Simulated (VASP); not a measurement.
## Run report: KBr, single-point calculation

The run: single-point calculation of KBr (2 atoms in the cell). Method and program: DFT, plane waves, PAW, settings varied from a PBE run (VASP 6.6.1).

The structure derives from an entry of the Crystallography Open Database. The geometry comes from this level: r2SCAN (a point of a series of strains).

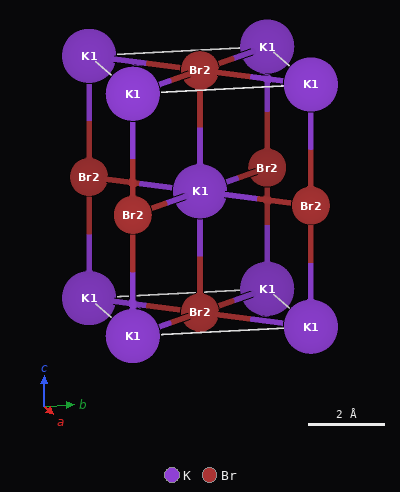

*The structure (ball-and-stick view of the cell 2 times as large as that of the calculation, set on its symmetry axes, seen slightly off an axis; atoms are numbered from 1 in the order of the input). An atom can appear more than once, as a periodic image.*

### Summary

| quantity | value |
| --- | --- |
| outcome | converged |
| space group (tolerance 0.01 Å) | I4/mmm (139) |
| electrons treated | 16 |
| free energy | −6.2109 eV |
| Fermi energy | −1.645 eV |
| band gap | 4.19 eV |
| pressure | −0.45 GPa |
| largest force (length of the vector) | under 0.001 eV/Å |
| hardware | 1 CPU thread, shared host |
| wall time | 22 s |
| peak memory | 0.14 GiB |

Settings chosen away from the usual ones: PREC = Low; NELM = 83. These settings are looser than, or depart from, a standard set-up, so the numbers are not reference values for this system.

### INCAR
```
ENCUT = 520.000000
SIGMA = 0.020000
EDIFF = 1.00e-07
GGA = PE
IBRION = -1
ISIF = 2
ISMEAR = -1
NBANDS = 15
NSW = 0
LASPH = .TRUE.
LCHARG = .FALSE.
LWAVE = .FALSE.
LREAL = .FALSE.
PREC = Low
NELM = 83
```

### KPOINTS
```
KPOINTS created by Atomic Simulation Environment
0
Gamma
6 6 6
0 0 0
```

### POSCAR
```
K  Br
 1.0000000000000000
     0.0000000000000000    3.4540206374000002    3.3024387009999998
     3.4540206374000002    0.0000000000000000    3.3024387009999998
     3.4540206374000002    3.4540206374000002    0.0000000000000000
 K   Br
   1   1
Cartesian
  0.0000000000000000  0.0000000000000000  0.0000000000000000
  3.4540206373999998  3.4540206373999998  3.3024387009999994
```

Launched with:
```bash
mpirun -np 1 vasp_std
```

### OSZICAR
```
N       E                     dE             d eps       ncg     rms          rms(c)
DAV:   1     0.968666445961E+02    0.96867E+02   -0.66599E+03   900   0.918E+02
DAV:   2     0.405406309355E-01   -0.96826E+02   -0.90407E+02  1187   0.223E+02
DAV:   3    -0.614978623465E+01   -0.61903E+01   -0.61624E+01  1208   0.499E+01
DAV:   4    -0.640693505615E+01   -0.25715E+00   -0.25707E+00  1395   0.883E+00
DAV:   5    -0.640931427004E+01   -0.23792E-02   -0.23792E-02  1250   0.961E-01    0.274E+00
DAV:   6    -0.621411950556E+01    0.19519E+00   -0.24496E-01  1152   0.227E+00    0.197E+00
DAV:   7    -0.619936823603E+01    0.14751E-01   -0.11760E-01  1229   0.177E+00    0.953E-01
DAV:   8    -0.620970206109E+01   -0.10334E-01   -0.14097E-02  1040   0.827E-01    0.122E-01
DAV:   9    -0.621053628774E+01   -0.83423E-03   -0.10836E-03  1243   0.200E-01    0.832E-02
DAV:  10    -0.621088421235E+01   -0.34792E-03   -0.38310E-04   949   0.115E-01    0.164E-02
DAV:  11    -0.621089850740E+01   -0.14295E-04   -0.32757E-05  1311   0.301E-02    0.471E-03
DAV:  12    -0.621090234311E+01   -0.38357E-05   -0.46932E-06   970   0.144E-02    0.293E-03
DAV:  13    -0.621090245086E+01   -0.10776E-06   -0.41190E-07  1278   0.343E-03    0.683E-04
DAV:  14    -0.621090252792E+01   -0.77060E-07   -0.10681E-07   971   0.197E-03
   1 F= -.62109025E+01 E0= -.62109025E+01  d E =-.586908E-11
```

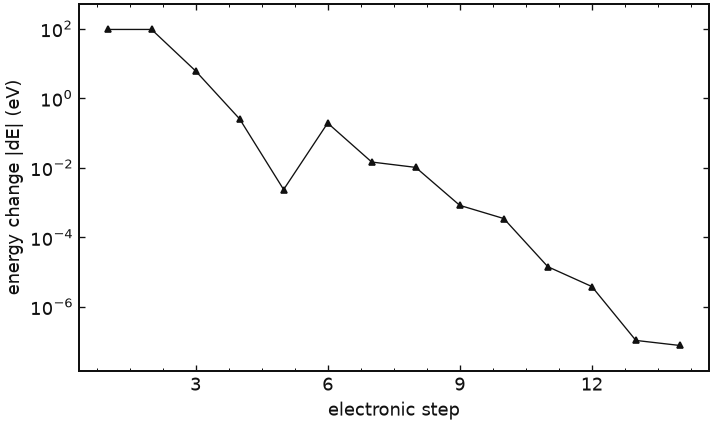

*Convergence of the self-consistent field: energy change |dE| against the electronic step.*

It takes 14 electronic steps. The density is held fixed in the first few steps, and dE rises again when its update begins.

### Parts of OUTCAR
```
k-points           NKPTS =     30   k-points in BZ     NKDIM =     30   number of bands    NBANDS=     15

   NELECT =      16.0000    total number of electrons

   dimension x,y,z NGX =    28 NGY =   28 NGZ =   28
   dimension x,y,z NGXF=    28 NGYF=   28 NGZF=   28

  energy-cutoff  :      520.00
  volume of cell :       78.80
      direct lattice vectors                 reciprocal lattice vectors
     0.000000000  3.454020637  3.302438701    -0.144758834  0.144758834  0.151403264
     3.454020637  0.000000000  3.302438701     0.144758834 -0.144758834  0.151403264
     3.454020637  3.454020637  0.000000000     0.144758834  0.144758834 -0.151403264

 k-points in reciprocal lattice and weights: KPOINTS created by Atomic Simulation Env
   0.00000000  0.00000000  0.00000000       0.005
   0.16666667 -0.00000000  0.00000000       0.037
   0.33333333 -0.00000000  0.00000000       0.037
   0.50000000 -0.00000000  0.00000000       0.019
   0.16666667  0.16666667  0.00000000       0.009
   0.33333333  0.16666667  0.00000000       0.037
   0.50000000  0.16666667  0.00000000       0.037
  -0.33333333  0.16666667  0.00000000       0.037
  -0.16666667  0.16666667  0.00000000       0.019
   0.33333333  0.33333333  0.00000000       0.009
   0.50000000  0.33333333  0.00000000       0.037
  -0.33333333  0.33333333  0.00000000       0.019
   0.50000000  0.50000000  0.00000000       0.005
   0.16666667  0.00000000  0.16666667       0.019
   0.33333333 -0.00000000  0.16666667       0.074
   0.50000000 -0.00000000  0.16666667       0.074
  -0.33333333  0.00000000  0.16666667       0.074
  -0.16666667  0.00000000  0.16666667       0.037
   0.50000000  0.33333333  0.16666667       0.037
  -0.33333333  0.33333333  0.16666667       0.074
  -0.16666667  0.33333333  0.16666667       0.037
  -0.33333333  0.50000000  0.16666667       0.019
   0.33333333  0.00000000  0.33333333       0.019
   0.50000000 -0.00000000  0.33333333       0.074
  -0.33333333  0.00000000  0.33333333       0.037
   0.50000000  0.16666667  0.33333333       0.037
  -0.33333333  0.16666667  0.33333333       0.037
  -0.16666667  0.50000000  0.33333333       0.019
   0.50000000  0.00000000  0.50000000       0.009
  -0.33333333  0.16666667  0.50000000       0.019

 E-fermi :  -1.6448

 k-point     1 :       0.0000    0.0000    0.0000
  band No.  band energies     occupation
      1     -30.0637      2.00000
      2     -14.2723      2.00000
      3     -13.5368      2.00000
      4     -13.5367      2.00000
      5     -13.5317      2.00000
      6      -2.0820      2.00000
      7      -2.0820      2.00000
      8      -2.0766      2.00000
      9       2.1181      0.00000
     10       5.4097      0.00000
     11       5.4097      0.00000
     12       5.6618      0.00000
     13       6.1594      0.00000
     14       6.3625      0.00000
     15       9.2841      0.00000

 k-point     2 :       0.1667   -0.0000    0.0000
  band No.  band energies     occupation
      1     -30.0629      2.00000
      2     -14.3229      2.00000
      3     -13.5387      2.00000
      4     -13.5349      2.00000
      5     -13.4697      2.00000
      6      -2.3915      2.00000
      7      -2.1524      2.00000
      8      -2.1494      2.00000
      9       2.7164      0.00000
     10       5.3261      0.00000
     11       5.7133      0.00000
     12       5.8733      0.00000
     13       6.4580      0.00000
     14       6.6820      0.00000
     15      10.0541      0.00000

 k-point     3 :       0.3333   -0.0000    0.0000
  band No.  band energies     occupation
      1     -30.0612      2.00000
      2     -14.4062      2.00000
      3     -13.5425      2.00000
      4     -13.5359      2.00000
      5     -13.3587      2.00000
      6      -2.8849      2.00000
      7      -2.2857      2.00000
      8      -2.2838      2.00000
      9       3.8301      0.00000
     10       5.4266      0.00000
     11       6.5113      0.00000
     12       6.6369      0.00000
     13       7.2151      0.00000
     14       7.4880      0.00000
     15       8.8566      0.00000

 k-point     4 :       0.5000   -0.0000    0.0000
  band No.  band energies     occupation
      1     -30.0604      2.00000
      2     -14.4420      2.00000
      3     -13.5444      2.00000
      4     -13.5364      2.00000
      5     -13.3088      2.00000
      6      -3.0926      2.00000
      7      -2.3489      2.00000
      8      -2.3478      2.00000
      9       4.3087      0.00000
     10       5.7884      0.00000
     11       7.4144      0.00000
     12       7.4484      0.00000
     13       7.5241      0.00000
     14       7.9002      0.00000
     15       8.2011      0.00000

 k-point     5 :       0.1667    0.1667    0.0000
  band No.  band energies     occupation
      1     -30.0625      2.00000
      2     -14.3451      2.00000
      3     -13.5437      2.00000
      4     -13.5437      2.00000
      5     -13.4289      2.00000
      6      -2.4927      2.00000
      7      -2.1687      2.00000
      8      -2.1687      2.00000
      9       2.8540      0.00000
     10       4.9861      0.00000
     11       6.0710      0.00000
     12       6.0710      0.00000
     13       6.3737      0.00000
     14       7.0614      0.00000
     15      10.4250      0.00000

 [... the levels of 24 k-points are left out ...]

 k-point    30 :      -0.3333    0.1667    0.5000
  band No.  band energies     occupation
      1     -30.0596      2.00000
      2     -14.2986      2.00000
      3     -13.5867      2.00000
      4     -13.5660      2.00000
      5     -13.4338      2.00000
      6      -2.7081      2.00000
      7      -2.5258      2.00000
      8      -2.4563      2.00000
      9       4.5650      0.00000
     10       5.4419      0.00000
     11       6.0302      0.00000
     12       6.7561      0.00000
     13       7.7792      0.00000
     14       8.3063      0.00000
     15       8.7369      0.00000

  Total       -0.3847363     -0.3847363      0.1023942      0.0000000     -0.0000000     -0.0000000
  in kB       -7.8227433     -7.8227433      2.0819553      0.0000000     -0.0000000     -0.0000000
  external PRESSURE =      -4.5211771 kB  Pullay stress =       0.0000000 kB

 POSITION                                       TOTAL-FORCE (eV/Angst)
 -----------------------------------------------------------------------------------
      0.00000      0.00000      0.00000        -0.000000      0.000000     -0.000000
      3.45402      3.45402      3.30244         0.000000     -0.000000      0.000000
 -----------------------------------------------------------------------------------
    total drift:                               -0.000000     -0.000000     -0.000000

  FREE ENERGIE OF THE ION-ELECTRON SYSTEM (eV)
  ---------------------------------------------------
  free  energy   TOTEN  =        -6.2109025279 eV

  energy  without entropy=       -6.2109025279  energy(sigma->0) =       -6.21090253
```

Hardware: one MPI rank of Intel Xeon Platinum 8488C. The machine was shared with other jobs.
